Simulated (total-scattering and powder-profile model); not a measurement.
# Pair distribution function of Ca₂Ru₂O₇

Ca₂Ru₂O₇, cubic, space group Fd3̄m (No. 227); a = 10.238 Å (computed by DFT). Total scattering of neutrons by this structure would give the G(r) below, computed and cut at Q = 25 Å⁻¹.

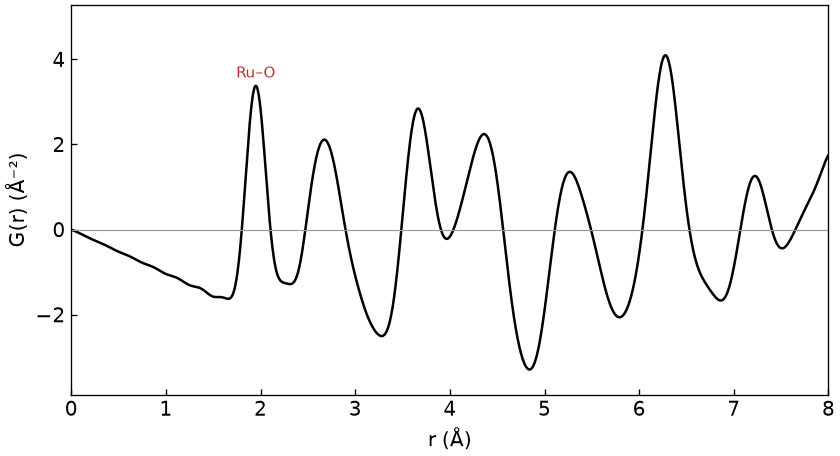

Ru–O pairs make the first peak, at 1.95 Å. In the structure Ru has six O neighbours at 1.95 Å. Ca–O pairs at 2.22 Å lie under the same peak or beside it. Next come Ca–O pairs at 2.58 Å and O–O pairs at 2.68 Å. Below the first distance there are no pairs, so G(r) falls along −4πρ₀r, here with ρ₀ = 0.082 atoms/Å³; the ripples on that line and between the peaks come from the cut at Q = 25 Å⁻¹.

| pair | distance (Å) | neighbours per first atom |
| --- | --- | --- |
| Ru–O | 1.95 | 6 |
| Ca–O | 2.22 | 2 |
| Ca–O | 2.58 | 6 |
| O–O | 2.68 | 3.4 |
| O–O | 2.83 | 3.4 |
| O–O | 3.12 | 1.7 |
| Ca–Ca | 3.62 | 6 |
